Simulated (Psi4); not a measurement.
# CH6Si (methylsilane): HSE06/def2-TZVP

What is the energy change on altering one bond length of CH6Si (methylsilane) at HSE06/def2-TZVP? 

The results are computed with Psi4 1.11.

4 further runs of the same task are left out: 4 that didn't finish.

**What was measured.**

NIST CCCBDB quotes, for the gas: dipole moment 0.74 D.

The runs below are set against these values where they give the same quantity.

**1. The structure to begin with**

CH6Si: 8 atoms, total charge 0, spin state singlet. As SMILES, `C[SiH3]`. Geometry: relaxed at PBE0-D4/def2-TZVP.

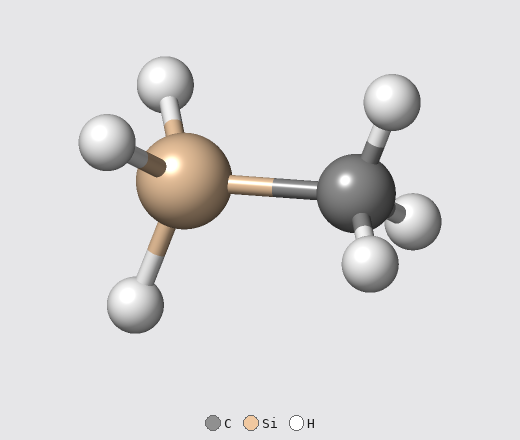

Viewed from a chosen angle; carbon grey, silicon light orange, hydrogen white.

**2. A single-point energy at HSE06/def2-TZVP**

Contents of run.py:

```python
import psi4

psi4.set_memory('1600 MB')
psi4.set_num_threads(1)
psi4.set_output_file('ch6si.out', False)

molecule = psi4.geometry("""
C     -0.181500     0.239740    -0.940300
Si     0.162420    -0.214550     0.841500
H     -1.240470     0.112510    -1.175580
H      0.395470    -0.391420    -1.619800
H      0.086600     1.280720    -1.133860
H     -0.624960     0.646220     1.765390
H      1.605560    -0.040010     1.159870
H     -0.203110    -1.633210     1.102780
units angstrom
symmetry c1
""")

options = {'basis': 'def2-TZVP', 'puream': True, 'e_convergence': 1e-09, 'd_convergence': 1e-08, 'scf_type': 'pk', 'dft_radial_points': 99, 'dft_spherical_points': 590}
psi4.set_options(options)

e_tot, wfn = psi4.energy('hse06', return_wfn=True)
psi4.oeprop(wfn, 'QUADRUPOLE', 'MAYER_INDICES', 'LOWDIN_CHARGES', title='HSE06')
print('E =', round(e_tot, 9))
```

On the command line:

```
$ python run.py
```

ch6si.out:

```text
[...]
  Running in c1 symmetry.
[...]
  Nuclear repulsion =   62.848655984179004
[...]
  Multiplicity = 1
[...]
  Nalpha       = 13
  Nbeta        = 13
[...]
    Number of basis functions: 104
[...]
   @RKS iter   1:  -330.79564605426862   -2.48279e-01   7.28044e-03 ADIIS/DIIS
[...]
   @RKS iter  10:  -331.06885605720265   -3.97904e-12   1.93289e-09 DIIS
[...]
    Orbital Energies [Eh]
    ---------------------
    Doubly Occupied:
       1A    -66.221695     2A    -10.196040     3A     -5.297185
       4A     -3.630553     5A     -3.630553     6A     -3.630017
       7A     -0.708724     8A     -0.517493     9A     -0.411632
      10A     -0.411631    11A     -0.328629    12A     -0.328628
      13A     -0.324287
[...]
  @RKS Final Energy:  -331.06885605720265
   => Energetics <=
    Nuclear Repulsion Energy =             62.8486559841790040
    One-Electron Energy =                -580.8726111505795870
    Two-Electron Energy =                 208.8571537637554059
    DFT Exchange-Correlation Energy =     -21.9020546545574852
    Empirical Dispersion Energy =           0.0000000000000000
    VV10 Nonlocal Energy =                  0.0000000000000000
    Total Energy =                       -331.0688560572027086
[...]
 Multipole Moments:
 ------------------------------------------------------------------------------------
     Multipole            Electronic (a.u.)      Nuclear  (a.u.)        Total (a.u.)
 ------------------------------------------------------------------------------------
 L = 1.  Multiply by 2.5417464519 to convert [e a0] to [Debye]
 Dipole X            :          0.2110048           -0.2712066           -0.0602018
 Dipole Y            :         -0.2787760            0.3582950            0.0795191
 Dipole Z            :          1.0934154           -1.4052898           -0.3118744
 Magnitude           :                                                    0.3274342
 L = 2.  Multiply by 1.3450342976 to convert [e a0^2] to [Debye ang]
 Quadrupole XX       :        -35.7378298           18.6564250          -17.0814048
 Quadrupole XY       :          3.5657414           -3.5573690            0.0083724
[...]
```

The script printed:

```text
E = -331.068856057
```

Run time: 39 s. Hardware: 1 thread of Intel Xeon Platinum 8488C (Sapphire Rapids), shared host; peak memory 0.82 GiB.

**3. The distorted shape**

Contents of job.dat:

```
memory 1.6 GB

molecule system {
  0 1
  C     -0.456629     0.603163    -2.365704
  Si     0.162420    -0.214550     0.841500
  H     -1.515599     0.475933    -2.600984
  H      0.120341    -0.027997    -3.045204
  H     -0.188529     1.644143    -2.559264
  H     -0.624960     0.646220     1.765390
  H      1.605560    -0.040010     1.159870
  H     -0.203110    -1.633210     1.102780
  symmetry c1
  no_reorient
  no_com
}

set globals {
  basis                def2-TZVP
  puream               true
  e_convergence        1e-09
  d_convergence        1e-08
  scf_type             pk
  dft_radial_points    99
  dft_spherical_points 590
}

energy_value, wavefunction = energy("hse06", return_wfn=True)
oeprop(wavefunction, "LOWDIN_CHARGES", "QUADRUPOLE", "DIPOLE")
```

On the command line:

```
$ psi4 job.dat job.out -n 1
```

job.out:

```text
[...]
  Running in c1 symmetry.
[...]
  Nuclear repulsion =   47.463556440620991
[...]
  Multiplicity = 1
[...]
  Nalpha       = 13
  Nbeta        = 13
[...]
    Number of basis functions: 104
[...]
   @RKS iter   1:  -330.43943483854918   -3.34657e-01   8.40612e-03 ADIIS/DIIS
[...]
   @RKS iter  13:  -330.91973344471529   -4.88853e-12   4.53469e-10 DIIS
[...]
    Orbital Energies [Eh]
    ---------------------
    Doubly Occupied:
       1A    -66.270773     2A    -10.228157     3A     -5.341326
       4A     -3.676615     5A     -3.673422     6A     -3.673422
       7A     -0.673645     8A     -0.538458     9A     -0.389532
      10A     -0.389530    11A     -0.356574    12A     -0.356573
      13A     -0.223405
[...]
  @RKS Final Energy:  -330.91973344471529
   => Energetics <=
    Nuclear Repulsion Energy =             47.4635564406209909
    One-Electron Energy =                -549.5961156678429234
    Two-Electron Energy =                 192.9659006602790328
    DFT Exchange-Correlation Energy =     -21.7530748777723915
    Empirical Dispersion Energy =           0.0000000000000000
    VV10 Nonlocal Energy =                  0.0000000000000000
    Total Energy =                       -330.9197334447152912
[...]
 Multipole Moments:
 ------------------------------------------------------------------------------------
     Multipole            Electronic (a.u.)      Nuclear  (a.u.)        Total (a.u.)
 ------------------------------------------------------------------------------------
 L = 1.  Multiply by 2.5417464519 to convert [e a0] to [Debye]
 Dipole X            :          2.4274107           -2.4040926            0.0233181
 Dipole Y            :         -3.2062125            3.1754145           -0.0307979
 Dipole Z            :         12.5752884          -12.4544970            0.1207914
 Magnitude           :                                                    0.1268180
 L = 2.  Multiply by 1.3450342976 to convert [e a0^2] to [Debye ang]
 Quadrupole XX       :        -42.3430605           24.9156797          -17.4273808
 Quadrupole XY       :         11.7554313          -11.8253365           -0.0699052
[...]
```

Run time: 48 s. Hardware: 1 thread of Intel Xeon Platinum 8488C (Sapphire Rapids), shared host; peak memory 0.79 GiB.

**4. Outcome**

Level: HSE06/def2-TZVP.

```
                                                          quantity          value
                                         first shape: total energy  -331.06886 Eh
                                        first shape: dipole moment         0.83 D
                                          first shape: HOMO energy       -8.82 eV
                                          first shape: LUMO energy        0.32 eV
                                        first shape: HOMO–LUMO gap        9.15 eV
                                     distorted shape: total energy  -330.91973 Eh
                                    distorted shape: dipole moment         0.32 D
                                      distorted shape: HOMO energy       -6.08 eV
                                      distorted shape: LUMO energy       -3.42 eV
                                    distorted shape: HOMO–LUMO gap        2.66 eV
energy change with the C1–Si2 bond stretched from 1.871 to 3.367 Å       4.058 eV
```

One bond (distorted shape) is far stretched, which a spin-restricted single reference describes badly; a broken-symmetry solution may lie lower. With the C1–Si2 bond stretched from 1.871 to 3.367 Å the energy rises by 4.06 eV (392 kJ/mol). The first shape isn't relaxed at this level, so the change isn't measured from a minimum. A restricted reference can't describe the breaking bond well at this length. The measured dipole moment is 0.74 D (NIST CCCBDB); the computed value is 0.09 D (12 %) too high.
